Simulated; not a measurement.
# C₂H₄AlN: single-point calculation

System: C₂H₄AlN.
Method: RKS PBE-D4/def2-TZVPP.

The geometry comes from this level: PBE0-D4/def2-TZVP.

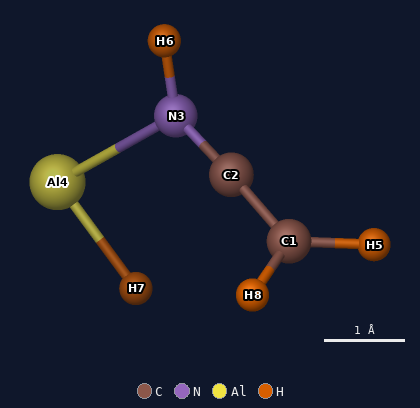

*The input geometry (ball-and-stick view, seen at a tilt; atoms are numbered from 1 in the order of the input). Sticks mark near contacts.*

Bond lengths as drawn: Al–H 1.66 Å, Al–N 2.22 Å, C–C 1.30 Å, C–H 1.08 Å, C–N 1.23 Å and H–N 1.02 Å.

## Summary

```tsv
quantity	value
outcome	converged
total energy	−10216.9041 eV
mean-field energy	−10216.7511 eV
dispersion energy	−0.1530 eV
SCF solution under orbital rotations	stable
hardware	2 threads of Arm Neoverse V2, 23 GiB of memory available, shared host
wall time	2.2 s (CPU time 4.1 s)
peak memory	0.19 GiB
```

## Input
```yaml
crystal:
  periodic: [false, false, false]
  atoms:
    - {symbol: C, position_ang: [0.228398, 1.726360, -1.230943]}
    - {symbol: C, position_ang: [0.404365, 0.868520, -0.276140]}
    - {symbol: N, position_ang: [0.506439, 0.023598, 0.615246]}
    - {symbol: Al, position_ang: [-0.630603, -1.886103, 0.512848]}
    - {symbol: H, position_ang: [-0.233319, 2.682551, -1.021182]}
    - {symbol: H, position_ang: [1.357626, 0.050135, 1.171505]}
    - {symbol: H, position_ang: [-1.665991, -1.015519, -0.455645]}
    - {symbol: H, position_ang: [0.517746, 1.483066, -2.244926]}
basis:
  gaussian: {orbitals: def2-TZVPP}
hamiltonian: {xc: pbe, dispersion: d4}
```

Launched with:
```bash
dft run in.yaml --threads 2 --pin off --events-out ev --progress --plain --max-ram 4352MiB
```

## The program's output
```
Functional definition: PBE
  name "PBE"
  cite "Perdew, Burke & Ernzerhof, Phys. Rev. Lett. 77, 3865 (1996) doi:10.1103/PhysRevLett.77.3865"
  parent pbe
  parameter kappa = 0.804
  parameter beta = 0.06672455060314922
  exchange = pbe_x(kappa = kappa, mu = beta*pi^2/3)
  correlation = pbe_c(beta = beta)
1020 factors; their error is unknown
mean field evaluation 1: about -10179.4173 eV, gradient 1.0e2 eV
mean field evaluation 2: about -9494.1885 eV, gradient 3.4e2 eV
mean field evaluation 4: about -10211.0533 eV, gradient 4.1e1 eV
mean field evaluation 8: about -10216.7645 eV, gradient 1.2e0 eV
mean field evaluation 16: about -10216.7511 eV, gradient 5.8e-3 eV
mean field -10216.75110590 eV, -375.4586779790 hartree, gradient 4.1e-5 eV, S^2 0.000000; 1 other end points of the search recorded, 0 dependent functions left out
reference -10216.75114555 eV, -375.4586794365 hartree; 18, 18 occupied and 173, 173 virtual orbitals, 1020 factors
Total energy: -10216.90414626 eV, -375.4643021087 hartree
```
